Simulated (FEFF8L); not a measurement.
# EXAFS of Ta₂NiSe₇ at the Ni K edge

Ta₂NiSe₇ in the monoclinic space group C2/m; a = 14.683 Å, b = 3.515 Å, c = 18.650 Å and β = 107.8°. The EXAFS of the Ni atoms was computed with FEFF from the structure: scattering paths within 5 Å, amplitude factor 1. Left: the oscillations, weighted by k². Right: the size of their Fourier transform over k from 3 to 14.5 1/Å. Ticks at the foot mark the neighbours' distances.

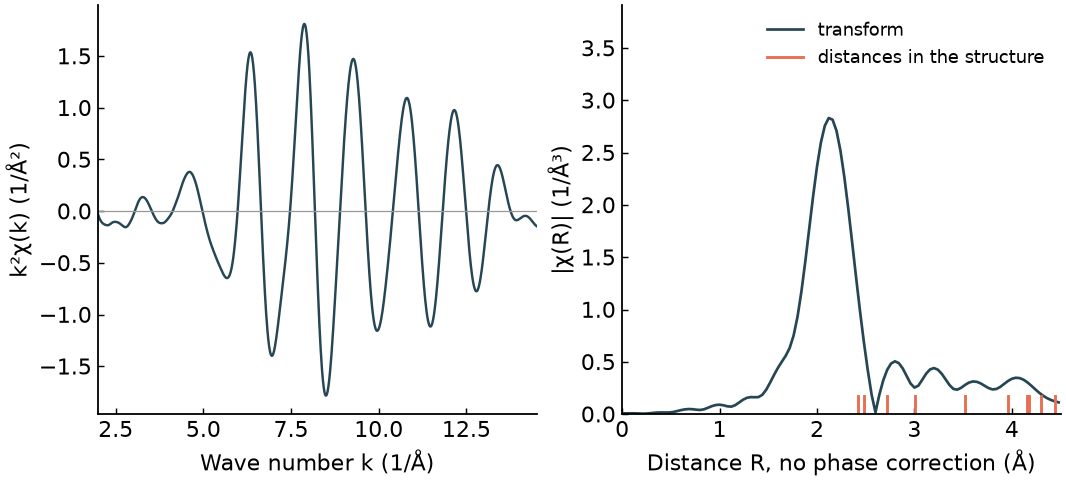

The nearest neighbours are five Se at 2.42 to 2.48 Å, one Se at 2.72 Å, two Ta at 3.01 Å and two Ni at 3.51 Å. The transform's peaks needn't stand at these distances: no phase correction is made, shells interfere, scattering over several neighbours adds peaks of its own, and a heavy neighbour alone can give two peaks. Thermal motion is put in for 10 K by a Debye model, whose Debye temperature of 160 K is assumed. One Debye temperature serves for all pairs, so stiff bonds are damped too much and soft ones too little. The cell is a computed one, so distances may differ a little from measured ones.

Measured cost of this study's runs, whether or not they are used above (FEFF8L, Ta2NiSe7, core hole full), all on 1 thread of Arm Neoverse N1, shared host:

| run | wall time |
| --- | --- |
| EXAFS paths | 14 s |
| EXAFS from stored paths | 0.16 s |

Each time is that of one step. Some steps read the files of earlier runs, which need not all be listed here.
